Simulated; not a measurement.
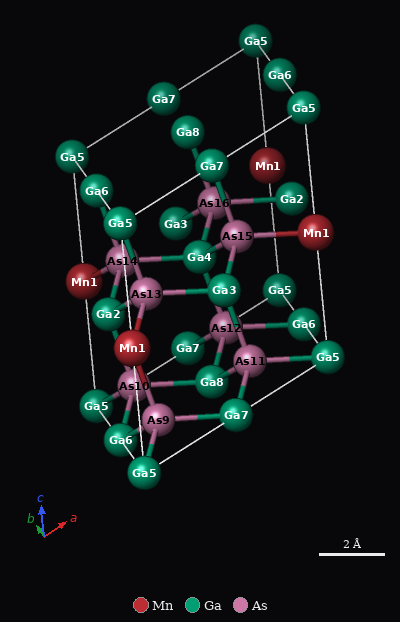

Fig. 1: The starting structure (ball-and-stick view of the cell of the calculation, seen slightly off an axis; atoms are numbered from 1 in the order of the input). Near neighbours in the crystal (not all of them lie inside the picture): Mn has 4 As at 2.46 to 2.49 Å; Ga has 4 As at 2.44 to 2.47 Å; As has 3 Ga at 2.44 to 2.46 Å and 1 Mn at 2.46 to 2.49 Å; As has 4 Ga at 2.46 to 2.47 Å.

## Geometry relaxation, with input and output: MnGa₇As₈ (part 1 of 3)

System: MnGa₇As₈ (defect cell, 16 atoms in the cell).
Method: DFT HSE06, scalar-relativistic, plane waves, PAW, spin-polarised (unnamed code).

The structure derives from a Materials Project entry. It belongs to a series of runs on one base structure; here: Mn on a Ga site (a), charge +0, atoms relaxed at the host's cell, started again with a moment of 2 μB. Figures and captions count atoms from 1; the log counts them from 0 in places.

The input:
```yaml
crystal:
  lattice:
    - [0.0, 5.6820934217, -5.6820934217]
    - [5.6820934217, 5.6820934217, 0.0]
    - [5.6820934217, 0.0, -5.6820934217]
  atoms:
    - { symbol: Mn, position: [-0.0012962637, -3.58525e-05, 0.5015967363], spin: 2.0 }
    - { symbol: Ga, position: [4.13054e-05, 0.4997881632, 0.5030137653] }
    - { symbol: Ga, position: [0.4988100648, -0.0009553873, 0.5020050613] }
    - { symbol: Ga, position: [0.496229128, 0.4992665754, 0.5031417223] }
    - { symbol: Ga, position: [-0.0011692557, -0.0008827535, 1.0021341993] }
    - { symbol: Ga, position: [0.0001268551, 0.4997091287, 0.9989065277] }
    - { symbol: Ga, position: [0.49878123, -0.0009015897, 1.0021106334] }
    - { symbol: Ga, position: [0.4982729025, 0.5010596468, 1.001364552] }
    - { symbol: As, position: [0.1243520634, 0.1280347995, 0.1223032428] }
    - { symbol: As, position: [0.1234344477, 0.6243084148, 0.1270831971] }
    - { symbol: As, position: [0.6234350498, 0.1252621173, 0.1266579714] }
    - { symbol: As, position: [0.6241485699, 0.624221031, 0.1271243993] }
    - { symbol: As, position: [0.1243756719, 0.1279390108, 0.6276504086] }
    - { symbol: As, position: [0.124092724, 0.6246733225, 0.6266531547] }
    - { symbol: As, position: [0.619433165, 0.1275425809, 0.6275808408] }
    - { symbol: As, position: [0.6241122058, 0.624134415, 0.6264973741] }
  host:
    lattice:
      - [0.0, 2.8410467108, 2.8410467108]
      - [2.8410467108, 0.0, 2.8410467108]
      - [2.8410467108, 2.8410467108, 0.0]
    atoms:
      - { symbol: Ga, position: [0.0, 0.0, 0.0] }
      - { symbol: As, position: [0.75, 0.75, 0.75] }
basis:
  ecutwfc: 420
  xc_grid: 2
kpoints:
  mp_grid: { grid: [2, 2, 2], shift: [0.0, 0.0, 0.0] }
hamiltonian:
  xc: hse06
scf:
  occupations: { method: gaussian, width: 0.01 }
output:
  forces: true
  stress: false
  eigenvalues: true
  populations: true
  charged_corrections:
    defect_position: [0.0, 0.0, 0.5]
    epsilon: [[12.5588, 0.0, 0.0], [0.0, 12.5588, 0.0], [0.0, 0.0, 12.5588]]
  write_density: true
  write_potential: true
  elf: true
  volumetric_format: npy
magnetization:
  spin_polarized: true
relax:
  adjacent_minimum: "off"
  f_tol: 0.025
  max_steps: 45
```

Machine: 8 threads of Intel Xeon (Granite Rapids), 64 GiB of memory available, shared host.

Launch command:
```bash
dft run input.yaml --threads 8 --pin off --max-ram 20480MiB --backend cpu --events-out ev --progress --plain --runs-dir out
```

What the program printed:
```
Engine: dft, x86_64-unknown-linux-gnu
Pseudopotentials: kind: paw
Pseudopotential: Mn, paw, valence charge 15, recommended cutoff 420 eV (normal), Mn.paw
Pseudopotential: Ga, paw, valence charge 13, recommended cutoff 420 eV (normal), Ga.paw
Pseudopotential: As, paw, valence charge 15, recommended cutoff 420 eV (normal), As.paw
Functional definition: HSE06
  parameter a = 0.25
  parameter omega = 0.11/bohr
  exchange = pbe_x - a*pbe_x_sr(omega) + a*exact_x_sr(omega)
  correlation = pbe_c
Crystal: 16 atoms, lattice volume = 366.906 Å³
Basis set: ecut = 420 eV, 7239 PW (Γ), exchange–correlation on 108×108×108 points (8 copies of the dense FFT grid, shifted against one another)
Bands: 137, of which v1, the nominal top of the filled ones, is band 113 counted from 1 (112 counted from 0)
Symmetry: 1 space group operations
Space group: P1 (ITA 1), of the structure as read, at distance tolerance 7.2e-5 Å
Magnetic group: BNS 1.1 (UNI 1), of the structure as read, at distance tolerance 7.2e-5 Å
k-points: 8
Non-local potential: Mn, projectors of the file, l = 0: 3, l = 1: 2, l = 2: 3, l = 3: 1
Non-local potential: Ga, projectors of the file, l = 0: 2, l = 1: 2, l = 2: 3, l = 3: 1
Non-local potential: As, projectors of the file, l = 0: 2, l = 1: 2, l = 2: 3, l = 3: 1
PAW form: soft (Blöchl's): semilocal exchange-correlation on the pseudo side does not see the compensation charge
PAW frozen core: Mn, regenerated for the run's functional, and the local potential with it (the file was generated under x = pbe(κ = 0.804, μ = 0.2195149727645171), c = pbe(β = 0.06672455060314922))
PAW frozen core: Ga, regenerated for the run's functional, and the local potential with it (the file was generated under x = pbe(κ = 0.804, μ = 0.2195149727645171), c = pbe(β = 0.06672455060314922))
PAW frozen core: As, regenerated for the run's functional, and the local potential with it (the file was generated under x = pbe(κ = 0.804, μ = 0.2195149727645171), c = pbe(β = 0.06672455060314922))
PAW one-centre angular grid: Mn, 590 points (default); XC on 64 Gauss nodes
PAW one-centre angular grid: Ga, 590 points (default); XC on 64 Gauss nodes
PAW one-centre angular grid: As, 590 points (default); XC on 64 Gauss nodes
Initial density: superposition of atomic densities (chi_scale 0.1, normalization cell, long waves kept (reshape's long-wave potential 0.07 eV rms))
Starting moments: Σ|m| = 2 μB on 1 of 16 sites
Initial wavefunctions: pseudopotential atomic-orbital guess
Functional: x = pbe(κ = 0.804, μ = 0.2195149727645171), c = pbe(β = 0.06672455060314922), warm-up for x = pbe(κ = 0.804, μ = 0.2195149727645171) + 0.25 (exact − pbe) at short range (hse, ω = 0.20786987370883472 Å⁻¹), c = pbe(β = 0.06672455060314922); HSE06 as pw.x's `hse` composes it (authors' and Libxc's form: `xc: wpbeh`)
iter 1 solved again at ethr=8.50e-2 eV; its pass at ethr=1.00e-1 eV (dr2=1.92e2 eV) is discarded
SCF iter   1: F=—  HF=-69244.479849 eV  |F-HF|=—  |Δ(HF+E_count)|=         —  Δρ=1.20e-1 (↑6.06e-2 ↓1.20e-1)  dr2=1.91e2  dr2_m=3.03e0  M=1.000 μB ∫|m|=1.008 μB  β_m=0.30  ethr=8.50e-2  ⟨swp⟩=2.0  Hψ=10007  notcnv=0
preconditioner: auto → Kerker (q_TF=auto, 2.517 Å⁻¹)  [metal: Δε(μ)=0.001 eV  Ē_g=13.120 eV  σ=0.010 eV  W_gap=0.07  n_scr=112 (ndim 8)  ℏωp=22.8 eV  f_vac=0.002  D(μ)=14.05/eV (n_scr^D=112)]
spin=Collinear: Kerker preconditioning applied to the charge; magnetization (m = ρ↑ − ρ↓) channel mixes plain (no charge-response kernel on spin).
SCF iter   2: F=—  HF=-69240.700949 eV  |F-HF|=—  |Δ(HF+E_count)|=    3.78e0  Δρ=1.00e-1 (↑1.00e-1 ↓7.60e-2)  dr2=1.29e2  dr2_m=5.80e-1  M=1.519 μB ∫|m|=1.729 μB  β_m=0.30  ethr=8.45e-2  ⟨swp⟩=4.1  Hψ=4688  notcnv=0  defer=1
iter 3 solved again at ethr=2.59e-3 eV; its pass at ethr=5.70e-2 eV (dr2=5.85e0 eV) is discarded
SCF iter   3: F=—  HF=-69232.467364 eV  |F-HF|=—  |Δ(HF+E_count)|=    8.23e0  Δρ=1.76e-2 (↑1.75e-2 ↓1.76e-2)  dr2=5.97e0  dr2_m=2.14e-1  M=1.750 μB ∫|m|=2.008 μB  β_m=1.00  ethr=2.59e-3  ⟨swp⟩=5.8  Hψ=9098  notcnv=0  defer=12
SCF iter   4: F=—  HF=-69231.828410 eV  |F-HF|=—  |Δ(HF+E_count)|=   6.39e-1  Δρ=1.55e-2 (↑1.55e-2 ↓1.01e-2)  dr2=5.02e0  dr2_m=6.42e-2  M=1.750 μB ∫|m|=2.299 μB  β_m=1.00  ethr=2.59e-3  ⟨swp⟩=4.0  Hψ=4625  notcnv=0  defer=11
SCF iter   5: F=—  HF=-69231.525822 eV  |F-HF|=—  |Δ(HF+E_count)|=   3.03e-1  Δρ=2.88e-2 (↑1.48e-2 ↓2.88e-2)  dr2=1.32e0  dr2_m=1.49e0  M=3.250 μB ∫|m|=3.495 μB  β_m=1.00  ethr=2.22e-3  ⟨swp⟩=4.7  Hψ=4791  notcnv=0  defer=6
SCF iter   6: F=—  HF=-69231.584129 eV  |F-HF|=—  |Δ(HF+E_count)|=   5.83e-2  Δρ=1.06e-2 (↑1.06e-2 ↓9.30e-3)  dr2=4.36e-1  dr2_m=1.75e-1  M=3.500 μB ∫|m|=3.860 μB  β_m=1.00  ethr=5.86e-4  ⟨swp⟩=6.8  Hψ=5124  notcnv=0  defer=8
SCF iter   7: F=—  HF=-69231.697632 eV  |F-HF|=—  |Δ(HF+E_count)|=   1.14e-1  Δρ=6.12e-3 (↑6.12e-3 ↓4.54e-3)  dr2=5.52e-1  dr2_m=2.44e-3  M=3.500 μB ∫|m|=3.890 μB  β_m=0.30  ethr=1.93e-4  ⟨swp⟩=6.0  Hψ=5568  notcnv=0  defer=9
Mixer restart at iter 7: flushing history
spin-set hold released at iteration 7 (site moments contracting): the magnetisation degrees of freedom join the quasi-Newton model from the next iteration; the mixer history was flushed
SCF iter   8: F=—  HF=-69231.942957 eV  |F-HF|=—  |Δ(HF+E_count)|=   2.45e-1  Δρ=8.55e-3 (↑4.06e-3 ↓8.55e-3)  dr2=1.55e-1  dr2_m=1.22e-1  M=4.000 μB ∫|m|=4.298 μB  β_m=0.53  ethr=1.93e-4  ⟨swp⟩=4.6  Hψ=4707  notcnv=0  defer=2
SCF iter   9: F=—  HF=-69232.182798 eV  |F-HF|=—  |Δ(HF+E_count)|=   2.40e-1  Δρ=7.72e-3 (↑7.72e-3 ↓3.29e-3)  dr2=9.50e-2  dr2_m=9.71e-2  M=4.000 μB ∫|m|=4.339 μB  β_m=0.63  ethr=6.86e-5  ⟨swp⟩=4.8  Hψ=4942  notcnv=0  defer=5
SCF iter  10: F=—  HF=-69232.298897 eV  |F-HF|=—  |Δ(HF+E_count)|=   1.16e-1  Δρ=4.32e-3 (↑4.32e-3 ↓2.42e-3)  dr2=1.53e-1  dr2_m=5.49e-3  M=4.000 μB ∫|m|=4.476 μB  β_m=0.62  ethr=4.20e-5  ⟨swp⟩=6.4  Hψ=5649  notcnv=0  defer=9
SCF iter  11: F=—  HF=-69232.301750 eV  |F-HF|=—  |Δ(HF+E_count)|=   2.85e-3  Δρ=1.80e-3 (↑1.80e-3 ↓8.64e-4)  dr2=2.07e-2  dr2_m=2.22e-3  M=4.000 μB ∫|m|=4.506 μB  β_m=0.65  ethr=4.20e-5  ⟨swp⟩=3.8  Hψ=4814  notcnv=0  defer=1
SCF iter  12: F=—  HF=-69232.302889 eV  |F-HF|=—  |Δ(HF+E_count)|=   1.14e-3  Δρ=4.70e-4 (↑4.70e-4 ↓3.87e-4)  dr2=2.59e-3  dr2_m=2.83e-4  M=4.000 μB ∫|m|=4.508 μB  β_m=0.82  ethr=9.15e-6  ⟨swp⟩=5.6  Hψ=4891  notcnv=0  defer=6
SCF iter  13: F=—  HF=-69232.303609 eV  |F-HF|=—  |Δ(HF+E_count)|=   7.21e-4  Δρ=1.90e-4 (↑1.42e-4 ↓1.90e-4)  dr2=4.97e-4  dr2_m=5.02e-5  M=4.000 μB ∫|m|=4.507 μB  β_m=0.77  ethr=1.14e-6  ⟨swp⟩=5.8  Hψ=5796  notcnv=0  defer=12
SCF iter  14: F=—  HF=-69232.303616 eV  |F-HF|=—  |Δ(HF+E_count)|=   7.00e-6  Δρ=1.20e-4 (↑1.09e-4 ↓1.20e-4)  dr2=2.19e-4  dr2_m=2.43e-5  M=4.000 μB ∫|m|=4.508 μB  β_m=0.85  ethr=2.20e-7  ⟨swp⟩=4.4  Hψ=5284  notcnv=0  defer=5
SCF iter  15: F=—  HF=-69232.303660 eV  |F-HF|=—  |Δ(HF+E_count)|=   4.34e-5  Δρ=5.80e-5 (↑3.03e-5 ↓5.80e-5)  dr2=6.48e-5  dr2_m=2.64e-6  M=4.000 μB ∫|m|=4.508 μB  β_m=0.92  ethr=9.69e-8  ⟨swp⟩=3.3  Hψ=4523  notcnv=0  defer=2
SCF iter  16: F=—  HF=-69232.303662 eV  |F-HF|=—  |Δ(HF+E_count)|=   2.49e-6  Δρ=2.28e-5 (↑2.10e-5 ↓2.28e-5)  dr2=1.93e-5  dr2_m=1.50e-7  M=4.000 μB ∫|m|=4.508 μB  β_m=0.93  ethr=2.87e-8  ⟨swp⟩=4.4  Hψ=4637  notcnv=0  defer=3
SCF iter  17: F=—  HF=-69232.303663 eV  |F-HF|=—  |Δ(HF+E_count)|=   2.46e-7  Δρ=1.54e-5 (↑1.54e-5 ↓1.27e-5)  dr2=4.55e-6  dr2_m=8.31e-8  M=4.000 μB ∫|m|=4.508 μB  β_m=0.74  ethr=8.53e-9  ⟨swp⟩=4.1  Hψ=5368  notcnv=0
SCF iter  18: F=—  HF=-69232.303659 eV  |F-HF|=—  |Δ(HF+E_count)|=   3.37e-6  Δρ=6.84e-6 (↑6.35e-6 ↓6.84e-6)  dr2=1.05e-6  dr2_m=4.69e-8  M=4.000 μB ∫|m|=4.508 μB  β_m=0.87  ethr=2.01e-9  ⟨swp⟩=4.0  Hψ=5976  notcnv=0
SCF iter  19: F=—  HF=-69232.303660 eV  |F-HF|=—  |Δ(HF+E_count)|=   3.93e-7  Δρ=3.73e-6 (↑3.73e-6 ↓3.21e-6)  dr2=3.27e-7  dr2_m=2.16e-9  M=4.000 μB ∫|m|=4.508 μB  β_m=0.80  ethr=4.65e-10  ⟨swp⟩=4.0  Hψ=5150  notcnv=0
SCF iter  20: F=—  HF=-69232.303660 eV  |F-HF|=—  |Δ(HF+E_count)|=   3.63e-8  Δρ=2.10e-6 (↑2.10e-6 ↓1.55e-6)  dr2=9.78e-8  dr2_m=2.13e-9  M=4.000 μB ∫|m|=4.508 μB  β_m=0.76  ethr=1.45e-10  ⟨swp⟩=4.0  Hψ=5449  notcnv=0
SCF iter  21: F=—  HF=-69232.303660 eV  |F-HF|=—  |Δ(HF+E_count)|=   1.45e-8  Δρ=1.31e-6 (↑1.31e-6 ↓1.02e-6)  dr2=3.01e-8  dr2_m=4.96e-10  M=4.000 μB ∫|m|=4.508 μB  β_m=0.77  ethr=4.33e-11  ⟨swp⟩=3.9  Hψ=5010  notcnv=0
SCF iter  22: F=—  HF=-69232.303660 eV  |F-HF|=—  |Δ(HF+E_count)|=   5.79e-9  Δρ=1.63e-6 (↑1.63e-6 ↓1.56e-6)  dr2=3.65e-8  dr2_m=3.97e-10  M=4.000 μB ∫|m|=4.508 μB  β_m=0.64  ethr=1.33e-11  ⟨swp⟩=4.4  Hψ=4449  notcnv=0
SCF iter  23: F=—  HF=-69232.303660 eV  |F-HF|=—  |Δ(HF+E_count)|=   2.08e-9  Δρ=4.49e-7 (↑4.49e-7 ↓2.49e-7)  dr2=1.94e-9  dr2_m=1.61e-10  M=4.000 μB ∫|m|=4.508 μB  β_m=0.82  ethr=1.33e-11  ⟨swp⟩=3.5  Hψ=4221  notcnv=0
SCF iter  24: F=—  HF=-69232.303660 eV  |F-HF|=—  |Δ(HF+E_count)|=   1.08e-9  Δρ=2.04e-7 (↑2.04e-7 ↓1.73e-7)  dr2=7.66e-10  dr2_m=1.14e-11  M=4.000 μB ∫|m|=4.508 μB  β_m=0.69  ethr=4.25e-12 (applied; sched 1.00e-12)  ⟨swp⟩=3.0  Hψ=4252  notcnv=0
SCF iter  25: F=-69232.303660 eV  HF=-69232.303660 eV  |F-HF|=4.37e-11  |Δ(HF+E_count)|=  1.46e-10  Δρ=8.70e-8 (↑8.70e-8 ↓7.42e-8)  dr2=2.22e-10  dr2_m=2.48e-12  M=4.000 μB ∫|m|=4.508 μB  ethr=4.14e-12 (applied; sched 1.00e-12)  ⟨swp⟩=2.8  Hψ=4019  notcnv=0
SCF 1 converged in 25 iterations: F = -69232.303660 eV  dr2 = 2.22e-10
  greatest PAW one-centre occupation: 1.002 electrons in one spin orbital (limit 2), on the Mn atom at site 0 (counted from 0), in its partial waves of l = 1
Initial density: handed on by an earlier stage of this run
Starting moments: Σ|m| = 2 μB on 1 of 16 sites; this step starts from the density that it was given
Initial wavefunctions: those handed on with the density
Functional: x = pbe(κ = 0.804, μ = 0.2195149727645171) + 0.25 (exact − pbe) at short range (hse, ω = 0.20786987370883472 Å⁻¹), c = pbe(β = 0.06672455060314922); HSE06 as pw.x's `hse` composes it (authors' and Libxc's form: `xc: wpbeh`)
Exchange kernel: α = 0.2500, screened, ω = 0.2079 Å⁻¹, Wigner–Seitz truncation, v(0) = 1027.5148 eV·Å³, q-mesh 2×2×2, nearest image of the exchange supercell L = 16.07 Å, pair-density grid 30×30×30, without the augmentation charges, whose exchange is taken in its separable form by FFT convolution over the k-point mesh (sized by the pseudopotential files, 45×45×45 at the most), smooth part of the exact exchange by density-matrix convolution
Frozen-core exchange: fock
iter 1 solved again at ethr=8.64e-5 eV; its pass at ethr=1.00e-1 eV (dr2=1.95e-1 eV) is discarded
```

Cost: the HSE06 relaxation behind this (16 atoms in its input) took 2.8 min (wall time) on 8 threads of Intel Xeon 6975P-C (Granite Rapids). The machine was shared with other jobs. The unnamed code was a development build.
